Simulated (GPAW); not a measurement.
# CaSi2 (P-3m1): the Si K absorption edge, part 2 of 3

How does the Si K edge of CaSi2 (P-3m1) move when the bonds are compressed or stretched?

GPAW 26.7.0; X-ray absorption from dipole matrix elements to empty bands, plane-wave PAW LDA.

So far. Step 2 (Ground state of the crystal): The mesh shows no gap, so the system is treated as a metal and the core electron is put at the Fermi level (neutral cell).

### 4. Spectrum with XCH, Si atom 2

The holes are 6.5 Å apart. In GPAW the data set carries the hole's charge, so charge=0 means a charged cell and charge=-1 a neutral one. The excited electron is kept in the cell, where it fills the lowest empty states and screens the hole. After the field has converged, empty bands are computed with the density fixed and the dipole matrix elements are summed.

The absorber has 3 Si at 2.45 Å and 3 Ca at 3.04 Å (distorted octahedral, site symmetry 3m).

xas.py

```python
import numpy as np
from ase import Atoms
from ase.parallel import parprint, paropen
from gpaw import GPAW, PW, FermiDirac, Mixer, MixerDif, setup_paths
from gpaw.test import gen
setup_paths.insert(0, '.')
gen('Si', name='fch1s', xcname='LDA', corehole=(1, 0, 1), write_xml=True)
from gpaw.mpi import world
world.barrier()

atoms = Atoms('Ca3Si6',
    cell=[[3.85, 0, 5.2],
     [-1.925, 3.3341978, 5.2],
     [-1.925, -3.3341978, 5.2]],
    scaled_positions=[[0, 0, 0],
     [0.33333333, 0.33333333, 0.33333333],
     [0.66666667, 0.66666667, 0.66666667],
     [0.53333333, 0.2, 0.86666667],
     [0.86666667, 0.53333333, 0.2],
     [0.2, 0.86666667, 0.53333333],
     [0.13333333, 0.46666667, 0.8],
     [0.46666667, 0.8, 0.13333333],
     [0.8, 0.13333333, 0.46666667]],
    pbc=True)
atoms.calc = calc = GPAW(legacy_gpaw=True, mode=PW(430), xc='LDA', setups={3: 'fch1s'},
    kpts={'size': (4, 4, 4), 'gamma': True}, occupations=FermiDirac(0.1),
    charge=-1, mixer=Mixer(0.1, 5, 50), maxiter=150,
    convergence={'density': 0.0001}, txt='scf.txt')
energy = atoms.get_potential_energy() + calc.get_reference_energy()
ef = calc.get_fermi_level()
out = dict(energy=energy, fermi=ef, forces=atoms.get_forces().tolist())
parprint(f'all-electron energy {energy:.4f} eV, Fermi level {ef:.4f} eV')
ev = np.array([[calc.get_eigenvalues(k, s) for k in range(len(calc.get_ibz_k_points()))] for s in range(calc.get_number_of_spins())])
out['homo'], out['lumo'], out['counts'] = ev[ev < ef].max(), ev[ev > ef].min(), sorted(set((ev < ef).sum((0, 2)).tolist()))
out['filled'] = (ev[:, 0] < ef).sum(1).tolist()

from ase.units import Ha
from gpaw.xas import dipole_matrix_elements
nb = int(calc.get_number_of_electrons() / 2) + 122
top, nb = nb, nb + 8 + nb // 12
nscf = calc.fixed_density(kpts={'size': (4, 4, 4), 'gamma': True}, nbands=nb,
    convergence={'bands': top, 'eigenstates': 1e-5}, maxiter=60, txt='nscf.txt')
cell = atoms.cell.array
ops = [cell.T @ U.T @ np.linalg.inv(cell.T) for U in nscf.wfs.kd.symmetry.op_scc]
E = np.arange(-6, 34, 0.1)
fwhm = np.interp(E, [4, 25], [0.9, 3.5])
Y, X, zero, highest = 0, 0, 1e9, 1e9
for spin in range(nscf.get_number_of_spins()):
    wfs = nscf.wfs
    A = dipole_matrix_elements(wfs.setups[3])
    eps = np.zeros((wfs.kd.nibzkpts, nb))
    d = np.zeros((3, A.shape[1], wfs.kd.nibzkpts, nb), complex)
    for kpt in wfs.kpt_u:
        if kpt.s == spin and 3 in kpt.P_ani:
            eps[kpt.k] = kpt.eps_n * Ha
            d[:, :, kpt.k] = (kpt.weight * wfs.nspins / 2) ** 0.5 * np.inner(A, kpt.P_ani[3])
    world.sum(eps)
    world.sum(d)
    T = np.einsum('amkn,bmkn->abkn', d, d.conj()).real
    T = sum(np.einsum('ai,ijkn,bj->abkn', R, T, R) for R in ops) / len(ops)
    empty = eps > ef
    zero, highest = min(zero, eps[empty].min()), min(highest, eps[:, top - 1].min())
    lines = [(eps, T, empty)] if spin == 0 else lines + [(eps, T, empty)]
for eps, T, empty in lines:
    f = np.einsum('aakn->akn', T).reshape(3, -1)
    x = eps.ravel() - zero
    w = np.interp(x, E, fwhm) / 2.35482
    g = np.exp(-0.5 * ((E[:, None] - x) / w) ** 2) / (w * (2 * np.pi) ** 0.5)
    Y = Y + (f * empty.ravel()) @ g.T
    X = X + (f * ~empty.ravel()) @ g.T
out.update(E=E.round(2).tolist(), xas=Y.tolist(), xes=X.tolist(), zero=zero, valid=highest - zero, nk=len(eps), nb=nb)
for i in range(0, len(E), 10):
    parprint(f'{E[i]:7.2f}', *(f'{v:10.3e}' for v in Y[:, i]))
import json
with paropen('out.json', 'w') as f:
    json.dump(out, f)
```

Command:

```bash
$ OMP_NUM_THREADS=1 mpirun -n 2 gpaw python xas.py
```

Numbers of over 12 decimals in the logs are rounded to 6 here.

Log:

```text
Input parameters:
  charge: -1
  convergence: {density: 0.0001}
  kpts: {gamma: True,
         size: (4, 4, 4)}
  maxiter: 150
  mixer: {backend: pulay,
          beta: 0.1,
          method: separate,
          nmaxold: 5,
          weight: 50}
  mode: {ecut: 430.0,
         name: pw}
  occupations: {fixmagmom: False,
                name: fermi-dirac,
                width: 0.1}
  setups: {3: fch1s}

Initialize ...

[... PAW data sets ...]

Reference energy: -100697.926185  # eV

Spin-paired calculation

[... convergence settings ...]
Symmetries present (total): 1
  [... symmetry matrices ...]

64 k-points: 4 x 4 x 4 Monkhorst-Pack grid + [1/8,1/8,1/8]
36 k-points in the irreducible part of the Brillouin zone
       k-points in crystal coordinates                weights
   0:     0.00000000    0.00000000    0.00000000          1/64
   1:     0.00000000    0.00000000    0.25000000          2/64
   2:     0.00000000    0.00000000    0.50000000          1/64
   3:     0.00000000    0.25000000   -0.25000000          2/64
   4:     0.00000000    0.25000000    0.00000000          2/64
   5:     0.00000000    0.25000000    0.25000000          2/64
   6:     0.00000000    0.25000000    0.50000000          2/64
   7:     0.00000000    0.50000000    0.00000000          1/64
   8:     0.00000000    0.50000000    0.25000000          2/64
   9:     0.00000000    0.50000000    0.50000000          1/64
          ...
  35:     0.50000000    0.50000000    0.50000000          1/64

Wave functions: Plane wave expansion
  Cutoff energy: 430.000 eV
  Number of coefficients (min, max): 4037, 4080
  Pulay-stress correction: 0.000000 eV/Ang^3 (de/decut=0.000000)
  Using FFTW library
  Wavefunction extrapolation:
    Improved wavefunction reuse through dual PAW basis

Occupation numbers: Fermi-Dirac:
  width: 0.1000  # eV

Eigensolver
   Davidson(niter=2)

Densities:
  Coarse grid: 32*32*32 grid
  Fine grid: 64*64*64 grid
  Total Charge: 0.000000

Density mixing:
  Method: separate
  Backend: pulay
  Linear mixing parameter: 0.1
  old densities: 5
  Width of damping distribution: 1.1
  Damping of long wavelength oscillations: 50

[... Hamiltonian set-up ...]
Number of atoms: 9
Number of atomic orbitals: 39
Number of bands in calculation: 37
Number of valence electrons: 55
Bands to converge: occupied

... initialized

Initializing position-dependent things.

Density initialized from atomic densities
Creating initial wave functions:
  37 bands from LCAO basis set

             Ca

         Si       Si
              Si
            Si
        Si       Si

             Ca

             Ca

Atomic positions and initial magnetic moments

Positions:
   0 Ca     0.000000    0.000000    0.000000    ( 0.0000,  0.0000,  0.0000)
   1 Ca    -0.000000   -0.000000    5.200000    ( 0.0000,  0.0000,  0.0000)
   2 Ca    -0.000000   -0.000000   10.400000    ( 0.0000,  0.0000,  0.0000)
   3 Si    -0.000000   -2.222799    8.320000    ( 0.0000,  0.0000,  0.0000)
   4 Si     1.925000    1.111399    8.320000    ( 0.0000,  0.0000,  0.0000)
   5 Si    -1.925000    1.111399    8.320000    ( 0.0000,  0.0000,  0.0000)
   6 Si    -1.925000   -1.111399    7.280000    ( 0.0000,  0.0000,  0.0000)
   7 Si     0.000000    2.222799    7.280000    ( 0.0000,  0.0000,  0.0000)
   8 Si     1.925000   -1.111399    7.280000    ( 0.0000,  0.0000,  0.0000)

Unit cell:
           periodic     x           y           z      points  spacing
  1. axis:    yes    3.850000    0.000000    5.200000    32     0.1692
  2. axis:    yes   -1.925000    3.334198    5.200000    32     0.1692
  3. axis:    yes   -1.925000   -3.334198    5.200000    32     0.1692

  Lengths:   6.470124   6.470124   6.470124
  Angles:   62.037976  62.037976  62.037976

Effective grid spacing dv^(1/3) = 0.1828

iter:   1   -58.775938
iter:   2   -57.284226   -0.77  -0.97
iter:   3   -56.006857   -0.96  -1.08
iter:   4   -56.044433   -1.55  -1.29
iter:   5   -56.100099   -1.90  -1.44
iter:   6   -56.105384   -2.19  -1.97
iter:   7   -56.067376   -2.76  -2.12
iter:   8   -56.068012   -3.42  -2.44
iter:   9   -56.065420c  -3.64  -2.49
iter:  10   -56.065186c  -4.18  -2.87
iter:  11   -56.065330c  -4.60  -3.17
iter:  12   -56.065127c  -4.99  -3.26
iter:  13   -56.065139c  -5.45  -3.56
iter:  14   -56.065155c  -5.89  -3.62
iter:  15   -56.065147c  -6.20  -3.71
iter:  16   -56.065166c  -6.38  -3.81
iter:  17   -56.065158c  -6.83  -3.99
iter:  18   -56.065152c  -7.04  -4.17c
iter:  19   -56.065154c  -7.23  -4.47c
iter:  20   -56.065150c  -7.68c -4.91c

Converged after 20 iterations.

Dipole moment: (-0.054696, -0.050508, 0.361356) |e|*Ang

Energy contributions relative to reference atoms: (reference = -100697.926185)

Kinetic:        +39.769052
Potential:      -31.030159
External:        +0.000000
XC:             -62.871995
Entropy (-ST):   -0.107716
Local:           -1.878190
SIC:             +0.000000
--------------------------
Free energy:    -56.119008
Extrapolated:   -56.065150

Showing only first 2 kpts
 Kpt  Band  Eigenvalues  Occupancy
  0    25      4.55470    2.00000
  0    26      4.55470    2.00000
  0    27      6.45661    0.35697
  0    28      6.45661    0.35697

  1    25      4.00360    2.00000
  1    26      4.25358    2.00000
  1    27      6.75461    0.02183
[...]
Fermi level: 6.30395

No gap
No difference between direct/indirect transitions

Forces in eV/Ang:
  0 Ca   -0.03122   -0.02948   -0.18218
  1 Ca   -0.00992    0.04178   -0.18218
  2 Ca    0.04114   -0.01229   -0.18218
  3 Si    0.00000    0.00000   -0.72054
  4 Si   -0.00000   -0.00000   -0.68221
  5 Si    0.00000   -0.00000   -0.71395
  6 Si    0.14594   -0.07375    0.88786
  7 Si   -0.00910    0.16326    0.88786
  8 Si   -0.13684   -0.08951    0.88786
Scalar-relativistic atomic LDA calculation for Si (Silicon, Z=14)
Core hole in 1s state (1s occupation: 1.0)
450 radial gridpoints.
|------------------------------------------------|
|------------------------------------------------|
[... the atom generator's iteration count ...]

Energy contributions:
-------------------------
Kinetic:     +220.780583
XC:           -16.024777
Potential:   -425.439960
-------------------------
Total:       -220.684154

state      eigenvalue         ekin         rmax
-----------------------------------------------
1s^1.0 :   -70.908741    95.421565        0.072
2s^2.0 :    -6.456485    14.802915        0.434
2p^6.0 :    -4.992185    14.606350        0.356
3s^2.0 :    -0.832237     2.282916        1.576
3p^2.0 :    -0.531202     1.774628        1.742
-----------------------------------------------
(units: Bohr and Hartree)

Generating PAW setup
Kinetic energy of the core from tauc = 213.098295270902
Cutoffs:
rc(s)=2.000
rc(p)=2.000
rc(d)=2.000
rc(vbar)=1.800
rc(comp)=2.000
rc(nct)=2.000

Kinetic energy of the core states: 212.665494
Charge: 1.0
Core electrons: 9.0
Valence electrons: 4.0
Pseudo-core charge: 0.076274
Shape function alpha=2.500
Pseudo-electron charge 4.459138
state    eigenvalue         norm
--------------------------------
3s(2) :    -0.832237     1.189334
*s    :     0.167763
3p(2) :    -0.531202     1.002098
*p    :     0.468798
*d    :     0.000000
--------------------------------

Diagonalizing with gridspacing h=0.050

state   all-electron     PAW
-------------------------------
3s:      -0.832237    -0.832487
3p:      -0.531202    -0.531501
*d:                   -0.147046
*f:                   -0.019078
-------------------------------
all-electron energy -100753.9913 eV, Fermi level 6.3039 eV
[...]
31.00  3.725e-06  3.726e-06  4.224e-06
  32.00  3.315e-06  3.321e-06  3.955e-06
  33.00  3.033e-06  3.050e-06  3.581e-06
```

Run time: 5.3 min. Hardware: 2 MPI ranks of Arm Neoverse V1, shared host; peak memory 0.58 GiB; 11 min of CPU time.

The Si K spectrum, Si atom 2, excited-electron core hole (neutral cell) (energy from the lowest empty level; intensity scaled to a mean of 1 over the first 20 eV; polarised curves are means over the symmetry-equivalent atoms):

| E (eV) | isotropic | ε ⊥ c | ε ∥ c |
| --- | --- | --- | --- |
| -2.0 | 0.00 | 0.00 | 0.00 |
| -0.5 | 0.10 | 0.09 | 0.10 |
| 1.0 | 1.77 | 1.92 | 1.47 |
| 2.5 | 0.84 | 0.96 | 0.62 |
| 4.0 | 1.35 | 1.26 | 1.54 |
| 5.5 | 1.18 | 1.03 | 1.48 |
| 7.0 | 1.09 | 1.15 | 0.97 |
| 8.5 | 1.09 | 1.15 | 0.96 |
| 10.0 | 1.05 | 1.15 | 0.84 |
| 11.5 | 0.91 | 0.93 | 0.89 |
| 13.0 | 0.79 | 0.80 | 0.78 |
| 14.5 | 0.79 | 0.78 | 0.82 |
| 16.0 | 0.76 | 0.77 | 0.74 |
| 17.5 | 0.76 | 0.79 | 0.69 |
| 19.0 | 0.83 | 0.87 | 0.76 |
| 20.5 | 0.82 | 0.83 | 0.80 |
| 22.0 | 0.79 | 0.74 | 0.89 |
| 23.5 | 0.69 | 0.62 | 0.85 |
| 25.0 | 0.62 | 0.57 | 0.72 |
| 26.5 | 0.66 | 0.64 | 0.69 |
| 28.0 | 0.75 | 0.76 | 0.72 |

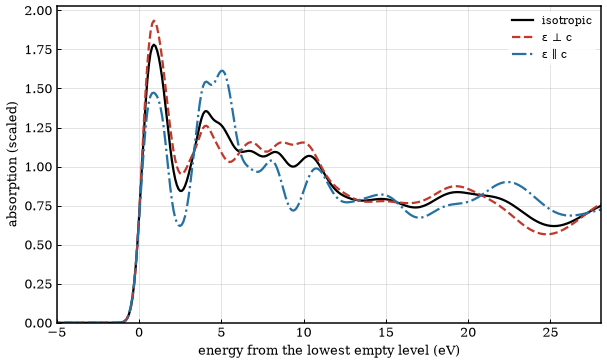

The Si K edge, Si atom 2, excited-electron core hole (neutral cell): main maxima at 0.9, 4.1 and 8.3 eV.

Main maxima below 24 eV (height): 0.9 eV (1.78), 4.1 eV (1.36), 8.3 eV (1.09), 10.3 eV (1.07) and 19.3 eV (0.84). A K edge sees empty p states on the absorber.

The total-energy difference is 1843.49 eV. One term is added: -14.86 eV, since the hole is spin-paired here and a spin-polarised one costs that much less in the free atom (computed apart). The photon energy is then 1828.63 eV. The tabulated edge of the element is 1839 eV. The functional leaves an error in such absolute values: in the free atom LDA prices this hole 7.8 eV below PBE (computed apart), and PBE is itself good to a few eV.

### 5. Supercell without a hole, the energy reference

The cell changes for the next run, so it gets a reference energy of its own.

The cell differs from the one that the last finished run ended in (a 6.470 → 6.270 Å, b 6.470 → 6.270 Å, c 6.470 → 6.270 Å).

scf.py

```python
import numpy as np
from ase import Atoms
from ase.parallel import parprint, paropen
from gpaw import GPAW, PW, FermiDirac, Mixer, MixerDif, setup_paths
from gpaw.test import gen
setup_paths.insert(0, '.')
gen('Si', name='nch1s', xcname='LDA', corehole=(1, 0, 0), write_xml=True)
from gpaw.mpi import world
world.barrier()

atoms = Atoms('Ca3Si6',
    cell=[[3.73085062, 0, 5.03907096],
     [-1.86542531, 3.23101141, 5.03907096],
     [-1.86542531, -3.23101141, 5.03907096]],
    scaled_positions=[[0, 0, 0],
     [0.33333333, 0.33333333, 0.33333333],
     [0.66666667, 0.66666667, 0.66666667],
     [0.53333333, 0.2, 0.86666667],
     [0.86666667, 0.53333333, 0.2],
     [0.2, 0.86666667, 0.53333333],
     [0.13333333, 0.46666667, 0.8],
     [0.46666667, 0.8, 0.13333333],
     [0.8, 0.13333333, 0.46666667]],
    pbc=True)
atoms.calc = calc = GPAW(legacy_gpaw=True, mode=PW(430), xc='LDA', setups={3: 'nch1s'},
    kpts={'size': (4, 4, 4), 'gamma': True}, occupations=FermiDirac(0.1),
    charge=0, mixer=Mixer(0.1, 5, 50), maxiter=150,
    convergence={'density': 0.0001}, txt='scf.txt')
energy = atoms.get_potential_energy() + calc.get_reference_energy()
ef = calc.get_fermi_level()
out = dict(energy=energy, fermi=ef, forces=atoms.get_forces().tolist())
parprint(f'all-electron energy {energy:.4f} eV, Fermi level {ef:.4f} eV')
ev = np.array([[calc.get_eigenvalues(k, s) for k in range(len(calc.get_ibz_k_points()))] for s in range(calc.get_number_of_spins())])
out['homo'], out['lumo'], out['counts'] = ev[ev < ef].max(), ev[ev > ef].min(), sorted(set((ev < ef).sum((0, 2)).tolist()))
out['filled'] = (ev[:, 0] < ef).sum(1).tolist()
import json
with paropen('out.json', 'w') as f:
    json.dump(out, f)
```

Command:

```bash
$ OMP_NUM_THREADS=1 mpirun -n 2 gpaw python scf.py
```

Log:

```text
Input parameters:
  convergence: {density: 0.0001}
  kpts: {gamma: True,
         size: (4, 4, 4)}
  maxiter: 150
  mixer: {backend: pulay,
          beta: 0.1,
          method: separate,
          nmaxold: 5,
          weight: 50}
  mode: {ecut: 430.0,
         name: pw}
  occupations: {fixmagmom: False,
                name: fermi-dirac,
                width: 0.1}
  setups: {3: nch1s}

Initialize ...

[...]
3s(2) :    -0.399754     1.114161
*s    :     0.600246
3p(2) :    -0.152955     1.005401
*p    :     0.847045
*d    :     0.000000
--------------------------------

Diagonalizing with gridspacing h=0.050

state   all-electron     PAW
-------------------------------
3s:      -0.399754    -0.399911
3p:      -0.152955    -0.153089
*d:                    0.032715
*f:                    0.069217
-------------------------------
all-electron energy -102597.6718 eV, Fermi level 6.7798 eV
[key lines of the parts left out:]
Converged after 15 iterations.
Dipole moment: (0.000000, 0.000000, 0.000000) |e|*Ang
Free energy:    -46.172140
Fermi level: 6.77983
```

Run time: 61 s. Hardware: 2 MPI ranks; peak memory 0.27 GiB; 2 min of CPU time.

Reference energy: -102597.672 eV with the cores included.

### 6. Spectrum with XCH, Si atom 2

Shorter bonds are expected to push antibonding states and scattering resonances up, and longer ones down; the cell is scaled to test that.

Changed against the first core-hole run: volume scale from 1 to 0.91.

Edit xas.py of step 4 so:

```diff
@@ -11,5 +11,5 @@
 atoms = Atoms('Ca3Si6',
-    cell=[[3.85, 0, 5.2],
-     [-1.925, 3.3341978, 5.2],
-     [-1.925, -3.3341978, 5.2]],
+    cell=[[3.73085062, 0, 5.03907096],
+     [-1.86542531, 3.23101141, 5.03907096],
+     [-1.86542531, -3.23101141, 5.03907096]],
     scaled_positions=[[0, 0, 0],
@@ -38,3 +38,3 @@
 from gpaw.xas import dipole_matrix_elements
-nb = int(calc.get_number_of_electrons() / 2) + 122
+nb = int(calc.get_number_of_electrons() / 2) + 111
 top, nb = nb, nb + 8 + nb // 12
```

Command:

```bash
$ OMP_NUM_THREADS=1 mpirun -n 2 gpaw python xas.py
```

Log:

```text
Input parameters:
  charge: -1
  convergence: {density: 0.0001}
  kpts: {gamma: True,
         size: (4, 4, 4)}
  maxiter: 150
  mixer: {backend: pulay,
          beta: 0.1,
          method: separate,
          nmaxold: 5,
          weight: 50}
  mode: {ecut: 430.0,
         name: pw}
  occupations: {fixmagmom: False,
                name: fermi-dirac,
                width: 0.1}
  setups: {3: fch1s}

Initialize ...

[...]
*p    :     0.468798
*d    :     0.000000
--------------------------------

Diagonalizing with gridspacing h=0.050

state   all-electron     PAW
-------------------------------
3s:      -0.832237    -0.832487
3p:      -0.531202    -0.531501
*d:                   -0.147046
*f:                   -0.019078
-------------------------------
all-electron energy -100754.2733 eV, Fermi level 7.1684 eV
[...]
32.00  4.053e-06  4.063e-06  4.176e-06
  33.00  3.315e-06  3.333e-06  3.891e-06
[key lines of the parts left out:]
Converged after 18 iterations.
Dipole moment: (-0.058083, -0.105821, 0.373856) |e|*Ang
Free energy:    -56.400341
Fermi level: 7.16840
```

Elapsed: 5.1 min, on 2 MPI ranks; peak memory 0.53 GiB.

| E (eV) | first run | this run |
| --- | --- | --- |
| -2.0 | 0.00 | 0.00 |
| -1.0 | 0.00 | 0.01 |
| 0.0 | 0.67 | 0.64 |
| 1.0 | 1.77 | 1.68 |
| 2.0 | 1.04 | 1.07 |
| 3.0 | 0.94 | 0.80 |
| 4.0 | 1.35 | 1.19 |
| 5.0 | 1.27 | 1.18 |
| 6.0 | 1.10 | 1.12 |
| 7.0 | 1.09 | 1.08 |
| 8.0 | 1.08 | 1.06 |
| 9.0 | 1.02 | 1.06 |
| 10.0 | 1.05 | 0.97 |
| 11.0 | 1.00 | 1.06 |
| 12.0 | 0.85 | 1.03 |
| 13.0 | 0.79 | 0.91 |
| 14.0 | 0.78 | 0.88 |
| 15.0 | 0.79 | 0.86 |
| 16.0 | 0.76 | 0.83 |
| 17.0 | 0.74 | 0.78 |
| 18.0 | 0.79 | 0.75 |
| 19.0 | 0.83 | 0.77 |
| 20.0 | 0.83 | 0.81 |
| 21.0 | 0.81 | 0.82 |
| 22.0 | 0.79 | 0.82 |
| 23.0 | 0.73 | 0.81 |
| 24.0 | 0.66 | 0.77 |
| 25.0 | 0.62 | 0.70 |
| 26.0 | 0.64 | 0.64 |
| 27.0 | 0.69 | 0.62 |

Against the first run the r.m.s. difference is 8 %. The highest intensity below 16 eV goes from 0.9 eV (1.78) to 1.0 eV (1.68).

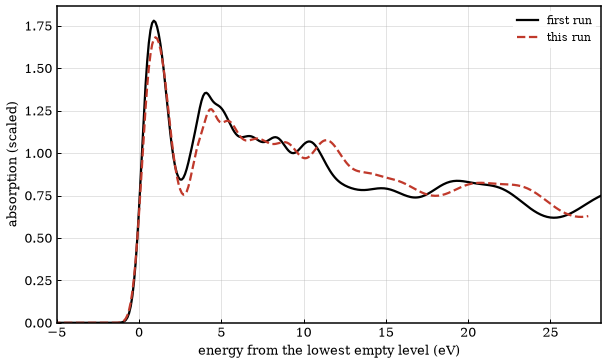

The effect of the change (volume scale from 1 to 0.91).

The photon energy of the zero moves by -0.09 eV.

### 7. Supercell without a hole, the energy reference

The cell changes for the next run, so it gets a reference energy of its own.

The cell differs from the one that the last finished run ended in (a 6.270 → 6.405 Å, b 6.270 → 6.405 Å, c 6.270 → 6.405 Å).

Edit scf.py of step 5 so:

```diff
@@ -11,5 +11,5 @@
 atoms = Atoms('Ca3Si6',
-    cell=[[3.73085062, 0, 5.03907096],
-     [-1.86542531, 3.23101141, 5.03907096],
-     [-1.86542531, -3.23101141, 5.03907096]],
+    cell=[[3.81110845, 0, 5.14747116],
+     [-1.90555423, 3.30051674, 5.14747116],
+     [-1.90555423, -3.30051674, 5.14747116]],
     scaled_positions=[[0, 0, 0],
```

Command:

```bash
$ OMP_NUM_THREADS=1 mpirun -n 2 gpaw python scf.py
```

Log:

```text
Input parameters:
  convergence: {density: 0.0001}
  kpts: {gamma: True,
         size: (4, 4, 4)}
  maxiter: 150
  mixer: {backend: pulay,
          beta: 0.1,
          method: separate,
          nmaxold: 5,
          weight: 50}
  mode: {ecut: 430.0,
         name: pw}
  occupations: {fixmagmom: False,
                name: fermi-dirac,
                width: 0.1}
  setups: {3: nch1s}

Initialize ...

[...]
3s(2) :    -0.399754     1.114161
*s    :     0.600246
3p(2) :    -0.152955     1.005401
*p    :     0.847045
*d    :     0.000000
--------------------------------

Diagonalizing with gridspacing h=0.050

state   all-electron     PAW
-------------------------------
3s:      -0.399754    -0.399911
3p:      -0.152955    -0.153089
*d:                    0.032715
*f:                    0.069217
-------------------------------
all-electron energy -102597.6213 eV, Fermi level 6.2358 eV
[key lines of the parts left out:]
Converged after 16 iterations.
Dipole moment: (0.000000, -0.000000, 0.000000) |e|*Ang
Free energy:    -46.121774
Fermi level: 6.23579
```

The job ended after 55 s (2 MPI ranks; peak memory 0.28 GiB; 1.8 min of CPU time).

Reference energy: -102597.621 eV with the cores included.

(Part 2 of 3 ends here.)

[Banner, clock and machine lines of the logs are left out without a mark of their own.]

[Logs are printed without paths, hosts, clocks, repeated set-up lines and the standing remarks that a program may print on its own settings, such as how far it seeks lower states.]

[Hosts, paths, dates, database ids (printed as entryN), source tags and the programs' standing remarks are cut or masked in the printed files.]

[Lists of maxima count a maximum above −3 eV only where it reaches 4 % of the highest in the window and stands out from its surroundings by 2 % of it (1.5 % where it reaches 55 %); shoulders and weaker maxima are passed over, and of the rest the first, up to two pre-edge ones and the few strongest are named.]
